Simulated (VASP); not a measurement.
# The band structure of ZrS₂, by element

ZrS₂ in the trigonal space group P3̄m1; a = 3.661 Å and c = 5.827 Å. An r²SCAN calculation by VASP (a plane-wave cutoff of 350 eV and 8 × 8 × 4 k-points). The size of the dots shows how much of each state lies on each element, as shares of the weight projected on atoms.

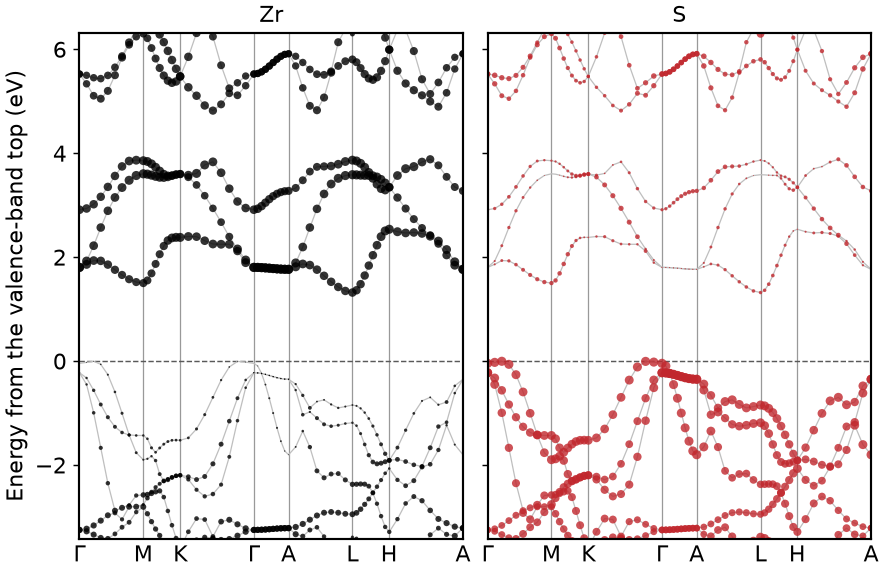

At the valence-band top, between Γ and M (about 22 % of the way from Γ), nearly all of the weight lies on S. At the conduction-band bottom, at L, 86 % of the weight lies on Zr and 14 % on S. On the lines shown, the highest filled state is between Γ and M (about 22 % of the way from Γ), the lowest empty one at L. That makes an indirect gap of 1.32 eV. Vertical transitions start at 1.85 eV, at Γ. Another maximum, between Γ and K (about 22 % of the way from Γ), lies only 2 meV lower.

Measured cost: 24 s on 4 MPI ranks of Intel Xeon 6975P-C (Granite Rapids), shared host (VASP, SCF and bands, r2SCAN, ZrS2, 3 atoms, k-mesh 8×8×4, cutoff 350 eV).
